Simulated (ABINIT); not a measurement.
# BeTe: zero-point motion and the gap

BeTe in the hexagonal space group P6₃mc; a = 3.915 Å and c = 6.463 Å. The shift comes from the electron–phonon self-energy, computed by ABINIT with LDA and summed on 18 × 18 × 12 phonon wavevectors, taken at the Kohn–Sham energies.

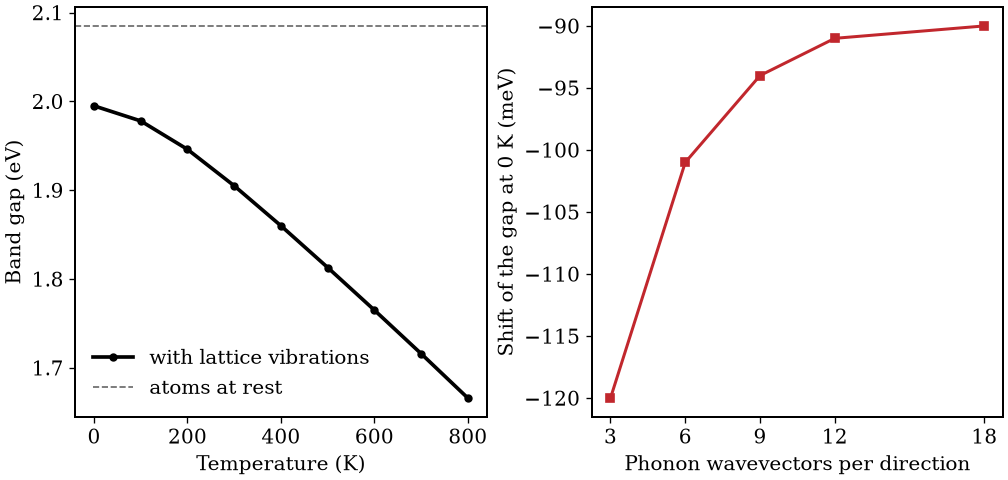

Even at 0 K the zero-point motion lowers the gap by 90 meV. At 300 K the shift is −180 meV. The right panel follows the shift at 0 K from −120 meV on the coarsest mesh of phonon wavevectors to −90 meV on the finest. Above about 500 K the curve is nearly straight, with a slope of −0.49 meV/K. Thermal expansion is left out, and the gap of the resting crystal, 2.08 eV, is that of LDA, which is too small as a rule. BeTe normally takes another structure (F4̄3m).

Measured cost of this study's runs, whether or not they are used above (ABINIT, LDA, BeTe, 4 atoms, cutoff 44 Ha, q-mesh 3×3×2), all on 8 MPI ranks of Arm Neoverse V2, shared host:

| run | k-mesh | dense mesh | wall time |
| --- | --- | --- | --- |
| phonons and first-order potentials by linear response | 6×6×4 | – | 35 min |
| electron-phonon self-energy | 18×18×12 | 18×18×12 | 3.5 min |

Each time is that of one step. Some steps read the files of earlier runs, which need not all be listed here.
